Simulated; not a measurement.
# AlN (P6_3mc): Sr_Al, q = 0

One charge state (0) of a substitutional impurity in AlN (P6_3mc), run in a cell of 72 host atoms with 1 Al taken out and 1 Sr put in.

Calculated with an electronic-structure code; plane-wave PAW DFT, r2SCAN; relaxation and single points of a defect supercell.

### 1. The starting structure

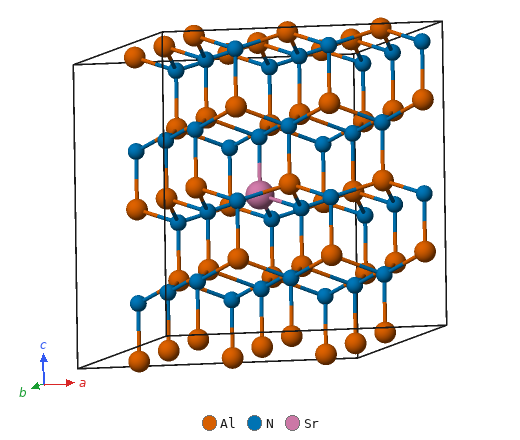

The cell as given, slightly off an axis (aluminium orange, nitrogen blue, strontium pink). Some periodic images of atoms are drawn too.

The cell holds 72 atoms: 35 Al, 36 N and 1 Sr. Cell: a = 9.320 Å, b = 9.320 Å, c = 9.956 Å, α = 90.0°, β = 90.0°, γ = 120.0°. It derives from AlN (space group P6_3mc). Nearest the centre at fractional (0.444, 0.556, 0.500): Sr34 at 0.00 Å, N11 at 1.89 Å, N43 at 1.89 Å, N35 at 1.89 Å, N40 at 1.90 Å, Al9 at 3.07 Å, Al13 at 3.07 Å, Al41 at 3.07 Å.

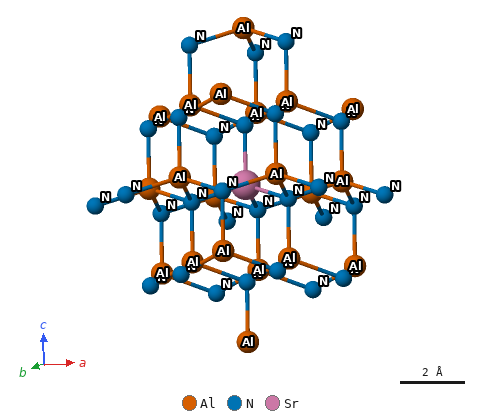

The atoms within 5 Å of the centre.

Structure file:

```xyz
72
Lattice="9.3196 0.0000 0.0000 -4.6598 8.0710 0.0000 0.0000 0.0000 9.9565" Properties=species:S:1:pos:R:3 pbc="T T T"
Al    1.5533    0.8968    2.4852
Al    0.0000    1.7936    4.9743
N     1.5533    0.8968    4.3848
N     0.0000    1.7936    1.8957
Al    1.5533    0.8968    7.4634
Al    0.0000    1.7936    9.9525
N     1.5533    0.8968    9.3631
N     0.0000    1.7936    6.8739
Al    0.0000    3.5871    2.4852
Al   -1.5533    4.4839    4.9743
N     0.0000    3.5871    4.3848
N    -1.5533    4.4839    1.8957
Al    0.0000    3.5871    7.4634
Al   -1.5533    4.4839    9.9525
N     0.0000    3.5871    9.3631
N    -1.5533    4.4839    6.8739
Al   -1.5533    6.2774    2.4852
Al   -3.1065    7.1742    4.9743
N    -1.5533    6.2774    4.3848
N    -3.1065    7.1742    1.8957
Al   -1.5533    6.2774    7.4634
Al   -3.1065    7.1742    9.9525
N    -1.5533    6.2774    9.3631
N    -3.1065    7.1742    6.8739
Al    4.6598    0.8968    2.4852
Al    3.1065    1.7936    4.9743
N     4.6598    0.8968    4.3848
N     3.1065    1.7936    1.8957
Al    4.6598    0.8968    7.4634
Al    3.1065    1.7936    9.9525
N     4.6598    0.8968    9.3631
N     3.1065    1.7936    6.8739
Al    3.1065    3.5871    2.4852
Sr    1.5533    4.4839    4.9743
N     3.1065    3.5871    4.3848
N     1.5533    4.4839    1.8957
Al    3.1065    3.5871    7.4634
Al    1.5533    4.4839    9.9525
N     3.1065    3.5871    9.3631
N     1.5533    4.4839    6.8739
Al    1.5533    6.2774    2.4852
Al    0.0000    7.1742    4.9743
N     1.5533    6.2774    4.3848
N     0.0000    7.1742    1.8957
Al    1.5533    6.2774    7.4634
Al    0.0000    7.1742    9.9525
N     1.5533    6.2774    9.3631
N     0.0000    7.1742    6.8739
Al    7.7663    0.8968    2.4852
Al    6.2130    1.7936    4.9743
N     7.7663    0.8968    4.3848
N     6.2130    1.7936    1.8957
Al    7.7663    0.8968    7.4634
Al    6.2130    1.7936    9.9525
N     7.7663    0.8968    9.3631
N     6.2130    1.7936    6.8739
Al    6.2130    3.5871    2.4852
Al    4.6598    4.4839    4.9743
N     6.2130    3.5871    4.3848
N     4.6598    4.4839    1.8957
Al    6.2130    3.5871    7.4634
Al    4.6598    4.4839    9.9525
N     6.2130    3.5871    9.3631
N     4.6598    4.4839    6.8739
Al    4.6598    6.2774    2.4852
Al    3.1065    7.1742    4.9743
N     4.6598    6.2774    4.3848
N     3.1065    7.1742    1.8957
Al    4.6598    6.2774    7.4634
Al    3.1065    7.1742    9.9525
N     4.6598    6.2774    9.3631
N     3.1065    7.1742    6.8739
```

Screening for the image-charge correction: ε∞ = (4.49, 4.49, 4.72), ε0 = (8.15, 8.15, 9.65), computed on the host (DFPT, PBEsol, on the r2SCAN cell), and a cell off the functional's own equilibrium shifts the ionic part.

The cell's shortest repeat is 9.3 Å.

The run is spin-polarised, with the moment locked to 1 μB.

### 2. Geometry, r2SCAN

Random displacements of about 0.05 Å break the site symmetry at the start, so that the relaxation can reach a distorted minimum if there is one. Forces are taken at one point at (¼, ¼, ¼). The electron count is odd, so at least one spin is unpaired; this run locks the moment at 1 μB.

Contents of q0_M1.relax/input.yaml:

```yaml
crystal:
  lattice:
    - [9.31956554, 9.0e-08, 0.0]
    - [-4.65978284, 8.07098046, 0.0]
    - [0.0, 0.0, 9.95647772]
  atoms:
    - { symbol: Al, position: [0.22222222, 0.11111111, 0.24960167] }
    - { symbol: Al, position: [0.11111111, 0.22222222, 0.49960167] }
    - { symbol: "N", position: [0.22222222, 0.11111111, 0.44039833] }
    - { symbol: "N", position: [0.11111111, 0.22222222, 0.19039833] }
    - { symbol: Al, position: [0.22222222, 0.11111111, 0.74960167] }
    - { symbol: Al, position: [0.11111111, 0.22222222, 0.99960167] }
    - { symbol: "N", position: [0.22222222, 0.11111111, 0.94039833] }
    - { symbol: "N", position: [0.11111111, 0.22222222, 0.69039833] }
    - { symbol: Al, position: [0.22222222, 0.44444444, 0.24960167] }
    - { symbol: Al, position: [0.11111111, 0.55555556, 0.49960167] }
    - { symbol: "N", position: [0.22222222, 0.44444444, 0.44039833] }
    - { symbol: "N", position: [0.11111111, 0.55555556, 0.19039833] }
    - { symbol: Al, position: [0.22222222, 0.44444444, 0.74960167] }
    - { symbol: Al, position: [0.11111111, 0.55555556, 0.99960167] }
    - { symbol: "N", position: [0.22222222, 0.44444444, 0.94039833] }
    - { symbol: "N", position: [0.11111111, 0.55555556, 0.69039833] }
    - { symbol: Al, position: [0.22222222, 0.77777778, 0.24960167] }
    - { symbol: Al, position: [0.11111111, 0.88888889, 0.49960167] }
    - { symbol: "N", position: [0.22222222, 0.77777778, 0.44039833] }
    - { symbol: "N", position: [0.11111111, 0.88888889, 0.19039833] }
    - { symbol: Al, position: [0.22222222, 0.77777778, 0.74960167] }
    - { symbol: Al, position: [0.11111111, 0.88888889, 0.99960167] }
    - { symbol: "N", position: [0.22222222, 0.77777778, 0.94039833] }
    - { symbol: "N", position: [0.11111111, 0.88888889, 0.69039833] }
    - { symbol: Al, position: [0.55555556, 0.11111111, 0.24960167] }
    - { symbol: Al, position: [0.44444444, 0.22222222, 0.49960167] }
    - { symbol: "N", position: [0.55555556, 0.11111111, 0.44039833] }
    - { symbol: "N", position: [0.44444444, 0.22222222, 0.19039833] }
    - { symbol: Al, position: [0.55555556, 0.11111111, 0.74960167] }
    - { symbol: Al, position: [0.44444444, 0.22222222, 0.99960167] }
    - { symbol: "N", position: [0.55555556, 0.11111111, 0.94039833] }
    - { symbol: "N", position: [0.44444444, 0.22222222, 0.69039833] }
    - { symbol: Al, position: [0.55555556, 0.44444444, 0.24960167] }
    - { symbol: Sr, position: [0.44444444, 0.55555556, 0.49960167] }
    - { symbol: "N", position: [0.55555556, 0.44444444, 0.44039833] }
    - { symbol: "N", position: [0.44444444, 0.55555556, 0.19039833] }
    - { symbol: Al, position: [0.55555556, 0.44444444, 0.74960167] }
    - { symbol: Al, position: [0.44444444, 0.55555556, 0.99960167] }
    - { symbol: "N", position: [0.55555556, 0.44444444, 0.94039833] }
    - { symbol: "N", position: [0.44444444, 0.55555556, 0.69039833] }
    - { symbol: Al, position: [0.55555556, 0.77777778, 0.24960167] }
    - { symbol: Al, position: [0.44444444, 0.88888889, 0.49960167] }
    - { symbol: "N", position: [0.55555556, 0.77777778, 0.44039833] }
    - { symbol: "N", position: [0.44444444, 0.88888889, 0.19039833] }
    - { symbol: Al, position: [0.55555556, 0.77777778, 0.74960167] }
    - { symbol: Al, position: [0.44444444, 0.88888889, 0.99960167] }
    - { symbol: "N", position: [0.55555556, 0.77777778, 0.94039833] }
    - { symbol: "N", position: [0.44444444, 0.88888889, 0.69039833] }
    - { symbol: Al, position: [0.88888889, 0.11111111, 0.24960167] }
    - { symbol: Al, position: [0.77777778, 0.22222222, 0.49960167] }
    - { symbol: "N", position: [0.88888889, 0.11111111, 0.44039833] }
    - { symbol: "N", position: [0.77777778, 0.22222222, 0.19039833] }
    - { symbol: Al, position: [0.88888889, 0.11111111, 0.74960167] }
    - { symbol: Al, position: [0.77777778, 0.22222222, 0.99960167] }
    - { symbol: "N", position: [0.88888889, 0.11111111, 0.94039833] }
    - { symbol: "N", position: [0.77777778, 0.22222222, 0.69039833] }
    - { symbol: Al, position: [0.88888889, 0.44444444, 0.24960167] }
    - { symbol: Al, position: [0.77777778, 0.55555556, 0.49960167] }
    - { symbol: "N", position: [0.88888889, 0.44444444, 0.44039833] }
    - { symbol: "N", position: [0.77777778, 0.55555556, 0.19039833] }
    - { symbol: Al, position: [0.88888889, 0.44444444, 0.74960167] }
    - { symbol: Al, position: [0.77777778, 0.55555556, 0.99960167] }
    - { symbol: "N", position: [0.88888889, 0.44444444, 0.94039833] }
    - { symbol: "N", position: [0.77777778, 0.55555556, 0.69039833] }
    - { symbol: Al, position: [0.88888889, 0.77777778, 0.24960167] }
    - { symbol: Al, position: [0.77777778, 0.88888889, 0.49960167] }
    - { symbol: "N", position: [0.88888889, 0.77777778, 0.44039833] }
    - { symbol: "N", position: [0.77777778, 0.88888889, 0.19039833] }
    - { symbol: Al, position: [0.88888889, 0.77777778, 0.74960167] }
    - { symbol: Al, position: [0.77777778, 0.88888889, 0.99960167] }
    - { symbol: "N", position: [0.88888889, 0.77777778, 0.94039833] }
    - { symbol: "N", position: [0.77777778, 0.88888889, 0.69039833] }
  host:
    repeats: [3, 3, 2]
    atoms:
      - { symbol: Al, position: [0.66666667, 0.33333333, 0.49920333] }
      - { symbol: Al, position: [0.33333333, 0.66666667, 0.99920333] }
      - { symbol: "N", position: [0.66666667, 0.33333333, 0.88079667] }
      - { symbol: "N", position: [0.33333333, 0.66666667, 0.38079667] }
basis:
  ecutwfc: 500
  xc_grid: 2
hamiltonian:
  xc: r2scan
  pseudopotentials: { kind: paw, paw: { folder: soft_1 } }
kpoints:
  mp_grid: { grid: [1, 1, 1], shift: [0.25, 0.25, 0.25] }
magnetization:
  spin_polarized: true
  initial_magnetization: 1
  spin_locking: { lock_magnetization: hard }
scf:
  occupations: { method: fixed }
  max_iter: 100
output:
  forces: true
  charged_corrections:
    epsilon: [4.49, 4.49, 4.72]
    static_epsilon: [8.15, 8.15, 9.65]
    defect_position: [0.444444, 0.555556, 0.499602]
relax:
  f_tol: 0.02
  max_steps: 80
  random_displacement: { amplitude: 0.05, seed: 180 }
checkpoint:
  write: "../q0_M1.relax.run"
  compress: false
  write_wavefunctions: true
  write_every: 100000
```

Launch:

```sh
$ dft run input.yaml --threads 4 --pin off --max-ram 7536MiB --backend cpu --events-out ev --progress --plain --runs-dir out
```

Numbers of over 12 decimals in the logs are rounded to 6 here.

Log:

```text
[... repeated set-up lines and file paths are left out, and long positions are rounded to six places ...]
Warning: This run holds its total moment fixed (magnetization.spin_locking.lock_magnetization: hard) and mixes its density by anderson or broyden (scf.mixing.algorithm, typed or taken by auto). [...]
Engine: dft, aarch64-unknown-linux-gnu
Pseudopotentials: kind: paw
Pseudopotential: Al, paw, valence charge 3, recommended cutoff 500 eV (meta_gga), soft_1/Al.paw
Pseudopotential: N, paw, valence charge 5, recommended cutoff 500 eV (meta_gga), soft_1/N.paw
Pseudopotential: Sr, paw, valence charge 10, recommended cutoff 500 eV (meta_gga), soft_1/Sr.paw
Functional definition: r2SCAN
  parameter k0 = 0.174
  parameter k1 = 0.065
  parameter a1 = 4.9479
  exchange = r2scan_x(k0 = k0, k1 = k1, a1 = a1)
  correlation = r2scan_c
Crystal: 72 atoms, lattice volume = 748.907 Å³
Basis set: ecut = 500 eV, 18913 PW (Γ), exchange–correlation on 144×144×150 points (8 copies of the dense FFT grid, shifted against one another)
Bands: 220, of which v1, the nominal top of the filled ones, is band 148 counted from 1 (147 counted from 0)
Symmetry: 1 space group operations
k-points: 1
Non-local potential: Al, projectors of the file, l = 0: 2, l = 1: 2, l = 2: 1
Non-local potential: N, projectors of the file, l = 0: 2, l = 1: 2, l = 2: 1
Non-local potential: Sr, projectors of the file, l = 0: 3, l = 1: 2, l = 2: 2
PAW form: soft (Blöchl's): semilocal exchange-correlation on the pseudo side does not see the compensation charge
PAW frozen core: Al, regenerated for the run's functional (the file was generated under x = pbe(κ = 0.804, μ = 0.219515), c = pbe(β = 0.066725))
PAW frozen core: N, regenerated for the run's functional (the file was generated under x = pbe(κ = 0.804, μ = 0.219515), c = pbe(β = 0.066725))
PAW frozen core: Sr, regenerated for the run's functional (the file was generated under x = pbe(κ = 0.804, μ = 0.219515), c = pbe(β = 0.066725))
PAW one-centre angular grid: Al, 302 points (default); XC on 160 Gauss nodes
PAW one-centre angular grid: N, 302 points (default); XC on 160 Gauss nodes
PAW one-centre angular grid: Sr, 302 points (default); XC on 160 Gauss nodes
Initial density: superposition of atomic densities (chi_scale 0.1, normalization cell, long waves kept (reshape's long-wave potential 0.28 eV rms))
Starting moments: Σ|m| = 1 μB on 72 of 72 sites
Initial wavefunctions: pseudopotential atomic-orbital guess
Functional: x = r2scan, c = r2scan; τ floored in thin density (d = 2e-4 eV/Å³)
SCF iter   1: F=—  HF=-36470.943129 eV  |F-HF|=—  |Δ(HF+E_count)|=         —  Δρ=6.85e-2 (↑6.85e-2 ↓6.76e-2)  dr2=1.92e2  dr2_τ=5.08e0  dr2_m=6.08e-2  M=1.000 μB ∫|m|=1.005 μB  β_m=1.20  ethr=3.10e-3  ⟨swp⟩=7.0  Hψ=1764  notcnv=0  defer=138
preconditioner: auto → Resta (q_TF=auto, 2.336 Å⁻¹)  ε∞=3.3  [insulator: Δε(μ)=0.108 eV  Ē_g=15.328 eV  n_scr=162 (ndim 8)  ℏωp=23.2 eV  f_vac=0.000  ε∞_Penn≈3.3]
spin=Collinear: Resta preconditioning applied to the charge; magnetization (m = ρ↑ − ρ↓) channel mixes plain (no charge-response kernel on spin).
SCF iter   2: F=—  HF=-36432.697496 eV  |F-HF|=—  |Δ(HF+E_count)|=    3.82e1  Δρ=3.60e-2 (↑3.60e-2 ↓3.56e-2)  dr2=5.78e1  dr2_τ=3.73e-1  dr2_m=5.61e-3  M=1.000 μB ∫|m|=1.181 μB  β_m=1.20  ethr=3.10e-3  ⟨swp⟩=3.5  Hψ=777  notcnv=0  defer=139  κ⁻¹=1.0e0(r=1)
SCF iter   3: F=—  HF=-36426.059322 eV  |F-HF|=—  |Δ(HF+E_count)|=    6.64e0  Δρ=2.12e-2 (↑1.79e-2 ↓2.12e-2)  dr2=7.00e0  dr2_τ=1.14e-1  dr2_m=2.37e-1  M=1.000 μB ∫|m|=1.396 μB  β_m=1.20  ethr=3.10e-3  ⟨swp⟩=3.5  Hψ=776  notcnv=0  defer=140  κ⁻¹=9.2e-2(r=2)
SCF iter   4: F=—  HF=-36426.540612 eV  |F-HF|=—  |Δ(HF+E_count)|=   4.81e-1  Δρ=1.36e-2 (↑1.35e-2 ↓1.36e-2)  dr2=3.24e0  dr2_τ=4.02e-2  dr2_m=3.38e-3  M=1.000 μB ∫|m|=1.223 μB  β_m=1.20  ethr=2.37e-3  ⟨swp⟩=2.0  Hψ=715  notcnv=0  defer=140  κ⁻¹=1.3e-2(r=3)
[...]
relax step   8: F+E_penalty+E_count = -36434.78888271 eV  Δ(F+E_penalty+E_count) = -5.634e-4 eV  max|allowed force component| = 1.517e-2 eV/Å  Δτ_max = 0.0096 Å  (10 SCF iters, accepted)
NSCF: frozen V_eff on 1 k-points
[...]
SCF 9 converged in 2 iterations: F = -36434.788883 eV  dr2 = 6.26e-9
NSCF: frozen V_eff on 1 k-points
[...]
SCF converged after 2 iterations
Stability not checked: this state was not tested for a lower state beside it, because the mixer in use, unlike msr1, does not test its closes by its own steps (another_mixer; see scf.mixing.algorithm and scf.lower_state_search)
Magnetization: 1.0000 μB (148.0000 up, 147.0000 down)
Absolute magnetization: 1.1554 μB (∫|ρ↑−ρ↓|, with the PAW one-centre terms)
Spin contamination: 0.0061 ħ² per cell (⟨S²⟩ above its minimum at these occupations)
Per-site moments (μB) at R_I (Å): [(-2.732325067120738e-5, 0.772263), (-7.000427537893849e-5, 0.754313), (0.00275932, 0.775296), [... 69 left out ...]
Free energy (F): -36434.788883 eV
Harris-Foulkes:  -36434.788883 eV  (|F-HF|=1.51e-9)
Internal energy: -36434.788883 eV  (E = F + TS)
E sigma→0 (E₀):  -36434.788883 eV
Fermi energy:    7.732367 (↑ 7.580474, ↓ 7.732367) eV
--- Per-component energies (eV) ---
  E_band       = 388.892754
  E_kinetic    = 5915.354822
  E_local      = -8143.927531  (includes V_loc(G=0)·N_el)
  E_nonlocal   = 1800.674723
  E_hartree    = 2952.881086
  E_xc         = -3604.566193
  E_vxc        = -4393.827004  (∫ρ·V_xc dr)
  E_paw        = -24019.380713  (= ΣΔE_a)
  E_vpaw       = -929.409008  (= ΣTr[D̂ρ^β])
  E_aug_tail   = 0.000345  (compensation charges beyond the density's cutoff)
  E_vtau       = 234.264092  (kinetic-family band-sum trace: ∫τ·v_τ [+ j·A + Jᵃ·Aᵃ] dr)
  E_ewald      = -11332.511268
  E_core_change = -3.314153  (= ΣΔE_core)
  E_smearing   = -0.000000  (= −TS)
  E_closure    = 0.000000  (closes the sum)
  Σ components = -36434.788883   (vs F -36434.788883, Δ=0.00e0)
--- Forces (eV/Å), atoms counted from 1 ---
  atom   1  Al    -0.00183149    -0.00192100    -0.00076780
  atom   2  Al    -0.00376794     0.00177324    -0.00439302
  [... 6 atoms left out ...]
  atom   9  Al     0.00128040     0.00099247     0.00434281
  [... 1 atom left out ...]
  atom  11  N      0.00114117     0.00199578     0.00103390
  [... 1 atom left out ...]
  atom  13  Al    -0.00226986     0.00196217    -0.00065928
  [... 20 atoms left out ...]
  atom  34  Sr     0.00864716    -0.00910178     0.00105511
  atom  35  N     -0.01510842     0.01310759     0.00085324
  [... 1 atom left out ...]
  atom  37  Al    -0.00023422    -0.00271818     0.00171996
  [... 2 atoms left out ...]
  atom  40  N      0.00048297     0.00243114     0.00133001
  atom  41  Al    -0.00104181    -0.00285865     0.00248943
  [... 1 atom left out ...]
  atom  43  N      0.00344139    -0.00475960     0.00305505
  [... 1 atom left out ...]
  atom  45  Al     0.00027721    -0.00151298    -0.00327568
  [... 27 atoms left out ...]
  max |Σ_I F_I| component: 1.46e-2 eV/Å
--- Band table (eV) ---
  k-point 0 ↑: bands = ["-25.6681", "-9.1255", "-8.6532", "-8.4560", [... 212 left out ...] "18.1435", "18.1841", "18.3148", "18.4450"]
  k-point 0 ↓: bands = ["-25.6087", "-8.7169", "-8.6074", "-8.4255", [... 212 left out ...] "18.1554", "18.1909", "18.3335", "18.4712"]
--- Relaxed structure (8 steps of the walk, 8 accepted, 0 SCFs on fresh bases) ---
  F+E_penalty+E_count = -36434.78888271 eV   max|allowed force component| = 1.517e-2 eV/Å
  atoms:
    - { symbol: Al, position: [0.221768, 0.111982, 0.249178] }
    - { symbol: Al, position: [0.105124, 0.221554, 0.499609] }
    [... 6 atoms left out ...]
    - { symbol: Al, position: [0.215272, 0.442364, 0.244180] }
    [... 1 atom left out ...]
    - { symbol: N, position: [0.184468, 0.428360, 0.428048] }
    [... 1 atom left out ...]
    - { symbol: Al, position: [0.219710, 0.445140, 0.758969] }
    [... 20 atoms left out ...]
    - { symbol: Sr, position: [0.452950, 0.548146, 0.494791] }
    - { symbol: N, position: [0.584751, 0.415820, 0.422264] }
    [... 1 atom left out ...]
    - { symbol: Al, position: [0.556130, 0.444628, 0.761340] }
    [... 2 atoms left out ...]
    - { symbol: N, position: [0.444198, 0.556552, 0.728821] }
    - { symbol: Al, position: [0.558401, 0.785578, 0.244153] }
    [... 1 atom left out ...]
    - { symbol: N, position: [0.572503, 0.816540, 0.427970] }
    [... 1 atom left out ...]
    - { symbol: Al, position: [0.555570, 0.781055, 0.758978] }
    [... 27 atoms left out ...]
```

Wall time 5.3 min (4 threads of Arm Neoverse V1, shared host); peak memory 2.7 GiB; 21 min of CPU time.

Step by step:

```csv
step,energy less that of the first step (eV),largest force component (eV/Å)
1,0.0000,9.6172
2,-5.6562,4.1528
3,-7.8089,1.0373
4,-7.9060,0.8829
5,-7.9799,0.1758
6,-7.9834,0.0521
7,-7.9843,0.0290
8,-7.9849,0.0152
```

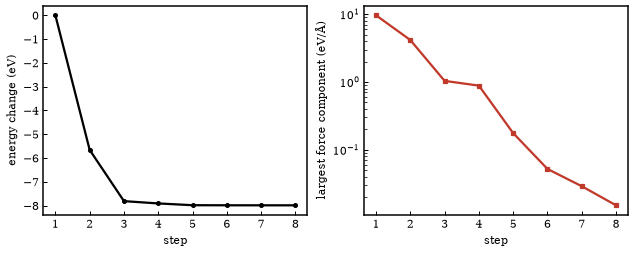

Energy and largest force along the relaxation.

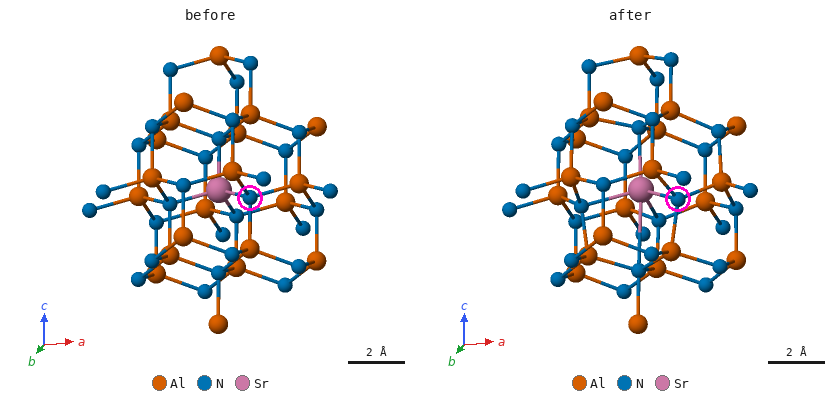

Before and after: the atoms that start within 5 Å of the centre. N35, which moves most, is ringed if it is among them.

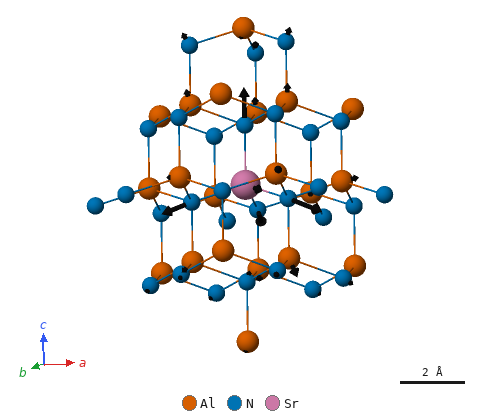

Displacements in the relaxation from the typed sites near the centre, exaggerated, the mean shift taken out; the longest in the cell stands for 0.51 Å.

The atoms that moved most (Å, from the sites as typed, ahead of the random displacement, the mean shift of all atoms taken out):

```csv
atom,dx,dy,dz,length
N35,0.408,-0.237,-0.181,0.506
N40,-0.004,0.002,0.382,0.382
N43,-0.020,0.307,-0.124,0.332
N11,-0.274,-0.135,-0.124,0.330
Al33,0.068,-0.039,-0.148,0.167
Sr34,0.117,-0.065,-0.049,0.142
Al37,0.007,-0.004,0.116,0.117
N39,0.032,-0.018,0.095,0.102
```

The largest force component ends at 0.0152 eV/Å, within the tolerance of 0.02 eV/Å. The energy fell by 7.98 eV, counted from the randomly displaced start.

Neighbours of Sr34 at the end:

```csv
atom,distance (Å)
N35,2.251
N43,2.270
N11,2.271
N40,2.334
N36,2.980
Al58,3.089
Al26,3.090
Al33,3.118
Al37,3.135
Al66,3.145
Al2,3.148
Al41,3.149
Al9,3.150
```

(Part 1 of 2 ends here.)

[Logs are printed without paths, hosts, clocks, repeated set-up lines and the standing remarks that a program may print on its own settings, such as how far it seeks lower states.]

[Hosts, paths, dates, database ids (printed as entryN), source tags and the programs' standing remarks are cut or masked in the printed files.]

[A defect's name tells the site on which it was built; relaxed atoms can leave that site.]

[For some hosts the program warned that the k-mesh of the response run may be too coarse for force constants and the static dielectric constant; such warnings are not shown here.]
